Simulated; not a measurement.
# V_C (+2) in a 64-atom cell of SiC (F-43m), part 2 of 2

How does the lattice of SiC (F-43m) respond to V_C at charge +2, and which states lie at the filling edge? The model is a cell of 64 host atoms with 1 C taken out.

Plane-wave PAW DFT, r2SCAN; relaxation and single points of a defect supercell at fixed charge in a uniform background.

So far: Starting point; Relaxation, r2SCAN.

## Step 3: Levels and charges at this geometry

Level of this step: plane-wave PAW DFT, r2SCAN; single point of a charged defect supercell on the structure relaxed with r2SCAN; PAW set soft_1.

The relaxed structure is kept and the sampling changed to a 2×2×2 shifted mesh. This run also reports how far each state near the gap is spread.

The sampling is now a 2×2×2 shifted mesh.

File qp2.point/input.yaml:

```yaml
crystal:
  checkpoint: "../qp2.relax.run"
  host: checkpoint
total_charge: 2
basis:
  ecutwfc: 500
  xc_grid: 2
hamiltonian:
  xc: r2scan
  pseudopotentials: { kind: paw, paw: { folder: soft_1 } }
kpoints:
  mp_grid: { grid: [2, 2, 2], shift: [0.5, 0.5, 0.5] }
scf:
  occupations: { method: fermi_dirac, width: 0.01 }
  max_iter: 80
output:
  forces: true
  eigenvalues: true
  charged_corrections:
    epsilon: 7.06
    static_epsilon: 10.43
    defect_position: [0.375, 0.375, 0.375]
  eigenstates: { localisation: true }
  populations: true
checkpoint:
  read: "../qp2.relax.run"
  write: "../qp2.point.run"
  compress: false
  write_wavefunctions: false
  write_every: 100000
```

On the command line:

```bash
dft run input.yaml --threads 4 --pin off --max-ram 7536MiB --backend cpu --events-out ev --progress --plain --runs-dir out
```

Numbers of over 12 decimals in the logs are rounded to 6 here.

The program printed:

```text
[...]
Warning: at least one further symmetry operation maps every atom of the structure, as the run holds it, onto an atom to within 2.10e-5 (fractional), and is not used: no operation is sought that the atoms, as the run holds them, miss by more than 2.00e-5, [...]
crystal.checkpoint: the structure is that of <dir>, a `relax` run, at its step 7: its result, under r2scan at a charge of 2 e; 63 atoms read, 0 with a starting moment; crystal.structure_sha256 for this input is
[...]
Crystal: 63 atoms, lattice volume = 661.501 Å³
Basis set: ecut = 500 eV, 16831 PW (Γ), exchange–correlation on 128×128×128 points (8 copies of the dense FFT grid, shifted against one another)
Bands: 188, of which v1, the nominal top of the filled ones, is band 125 counted from 1 (124 counted from 0)
Symmetry: 1 space group operations
[...]
k-points: 4 of 8 (time reversal used)
[...]
SCF iter   6: F=-28287.993792 eV  HF=-28287.993792 eV  |F-HF|=3.72e-9  |Δ(HF+E_count)|=   4.51e-7  Δρ=2.34e-6  dr2=3.85e-8  dr2_τ=3.42e-9  ethr=4.00e-11  ⟨swp⟩=12.0  Hψ=3764  notcnv=0
SCF 1 converged in 6 iterations: F = -28287.993792 eV  dr2 = 3.85e-8
[...]
SCF converged after 6 iterations
Free energy (F): -28287.993792 eV
[...]
Internal energy: -28287.993792 eV  (E = F + TS)
E sigma→0 (E₀):  -28287.993792 eV
Fermi energy:    10.079268 eV
[...]
--- Forces (eV/Å), atoms counted from 1 ---
  atom   1  Si    -0.03211644    -0.03036898     0.03120570
  atom   2  Si    -0.09291425    -0.02206697     0.02240647
  [... 8 atoms left out ...]
  atom  11  Si    -0.02796262     0.00976539     0.02795079
  [... 2 atoms left out ...]
  atom  14  C     -0.03396238     0.00033016    -0.02905123
  [... 3 atoms left out ...]
  atom  18  Si    -0.02765800    -0.02662823    -0.01304352
  [... 11 atoms left out ...]
  atom  30  C     -0.04978913     0.10745969    -0.10704687
  [... 2 atoms left out ...]
  atom  33  Si     0.00992759    -0.02435675     0.02651180
  [... 2 atoms left out ...]
  atom  36  C      0.00029566    -0.03216451    -0.02760594
  atom  37  C      0.00249172     0.02693505     0.03297398
  [... 7 atoms left out ...]
  atom  45  C      0.10576525     0.10909982     0.04739252
  [... 6 atoms left out ...]
  atom  52  C      0.10548865    -0.05045522    -0.10592262
  [... 3 atoms left out ...]
  atom  56  Si    -0.07116394    -0.06958328     0.06862788
  [... 7 atoms left out ...]
  max |Σ_I F_I| component: 7.54e-3 eV/Å
--- Charged-cell corrections in eV (Makov–Payne, q = +2.000 e, ε = 7.060 of the electrons, 10.430 with the ions) ---
[...]
E_corr1          = +1.328327  (monopole, q²α_M/2εL)
  F Makov-Payne    = n/a  (the rows are of the electrons' constant alone; dft place-levels tells what screens the charge)
[...]
--- Band table (eV) ---
[...]
[... further k-points left out ...]
--- Löwdin populations: 63 sites ---
  site symbol       q [e]
     0     Si      2.9240
     1     Si      2.9169
  [... 8 atoms left out ...]
    10     Si      3.0889
  [... 2 atoms left out ...]
    13      C      4.9343
  [... 3 atoms left out ...]
    17     Si      3.0890
  [... 11 atoms left out ...]
    29      C      4.9377
  [... 2 atoms left out ...]
    32     Si      3.0886
  [... 2 atoms left out ...]
    35      C      4.9343
    36      C      4.9343
  [... 7 atoms left out ...]
    44      C      4.9378
  [... 6 atoms left out ...]
    51      C      4.9378
  [... 3 atoms left out ...]
    55     Si      3.0653
  [... 7 atoms left out ...]
  spilling = 0.009995 (of n_electrons = 250.000000)
```

It took 49 s on 4 threads of Arm Neoverse V1, shared host; peak memory 3 GiB.

Under r2SCAN at a 2×2×2 shifted mesh the largest force component on this structure is 0.13 eV/Å, so it isn't at rest in these settings.

From eigenstates.tsv, first k-point; energies on the run's zero. The participation number counts the atoms that a state is spread over, of 63; bands count from 0.

```csv
spin,band,energy (eV),occupation,participation,largest share on,share
both,119,8.492,2.00,31.3,C63,0.10
both,120,8.492,2.00,31.3,C63,0.10
both,121,8.619,2.00,43.1,C47,0.04
both,122,8.661,2.00,26.9,Si11,0.08
both,123,8.893,2.00,42.9,C23,0.04
both,124,8.893,2.00,42.9,C39,0.05
both,125,11.253,0.00,10.5,Si56,0.27
both,126,11.717,0.00,13.9,Si11,0.19
both,127,11.717,0.00,13.9,Si33,0.21
both,128,12.100,0.00,45.5,Si11,0.08
both,129,12.100,0.00,45.5,Si33,0.07
```

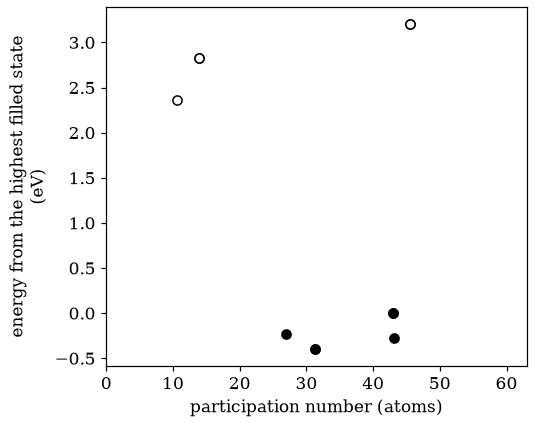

States next to the filling edge at the first k-point: energy against spread. Filled marks are occupied, open marks empty.

Under r2SCAN at the first k-point of a 2×2×2 shifted mesh, the highest filled state is spread over 43 of 63 atoms, and the lowest empty one, 2.36 eV above it, is spread over 11 of 63 atoms.

Löwdin populations of the atoms near the centre, and their excess over far atoms of the same element, which can also hold differences between inequivalent host sites (the log counts sites from 0):

| atom | distance from the centre (Å) | electrons | excess |
| --- | --- | --- | --- |
| Si33 | 2.00 | 3.089 | 0.164 |
| Si11 | 2.00 | 3.089 | 0.164 |
| Si18 | 2.01 | 3.089 | 0.164 |
| Si56 | 2.02 | 3.065 | 0.141 |
| C45 | 3.06 | 4.938 | -0.016 |
| C52 | 3.06 | 4.938 | -0.016 |
| C30 | 3.06 | 4.938 | -0.016 |
| C36 | 3.07 | 4.934 | -0.019 |

From the caveats of place-levels on the r2SCAN run of this state at a 2×2×2 shifted mesh, each cut to its opening words:

- charge +2: it parts from the run at its places by a charge that spreads by about 2 Å along one vector (1.5 Å or more is wide), by its potential at epsilon 7.06, taken for [...]

## Step 4: Outcome

```yaml
charge: +2
total_moment: none, the run has no spin polarisation
energy_gained_in_the_first_finished_relaxation_of_this_state_as_set_up: 2.49 eV, from the randomly displaced start
largest_displacement_from_the_ideal_sites: 0.14 Å
atoms_nearest_to_the_centre: Si 2.00, Si 2.00, Si 2.01, Si 2.02, C 3.06, C 3.06, C 3.06, C 3.07, C 3.07, C 3.07, C 3.07, C 3.08, C 3.08, C 3.08 Å
highest_filled_state_at_the_first_k_point: spread over 43 of 63 atoms
lowest_empty_state_at_the_first_k_point: 2.36 eV above it, spread over 11 of 63 atoms
```

In words: At charge +2 the cell relaxes by 2.49 eV from its start (a figure that depends in part on that start) in its first finished relaxation; after the last one (r2SCAN) atoms stand up to 0.14 Å from the ideal sites; at the first k-point the highest filled state is spread over 43 of 63 atoms and the lowest empty one lies 2.36 eV above it. place-levels (r2SCAN) holds charge +2 at 0 μB, and puts (+2/+1) at 1.38 eV above the valence top, with a gap of 1.69 eV. The energy fell by 2.491 eV from the randomly displaced start; against the sites as typed, Si56 ends farthest off, by 0.14 Å, once the mean shift is taken out. Against a neutral run at the same places, place-levels reads the difference in charge as wide (2.00 Å where it is widest against the cell, wide from 1.51 Å); the carrier so read can be that of either run. Keep in mind: the images are only 8.7 Å apart; r2SCAN makes the gap too small and tends to spread out bound carriers; force components of up to 0.13 eV/Å remain in a run at the final settings.

[Logs are printed without paths, hosts, clocks, repeated set-up lines and the standing remarks that a program may print on its own settings, such as how far it seeks lower states.]

[Hosts, paths, dates, database ids (printed as entryN), source tags and the programs' standing remarks are cut or masked in the printed files.]

[A defect's name tells the site on which it was built; relaxed atoms can leave that site.]

[For some hosts the program warned that the k-mesh of the response run may be too coarse for force constants and the static dielectric constant; such warnings are not shown here.]
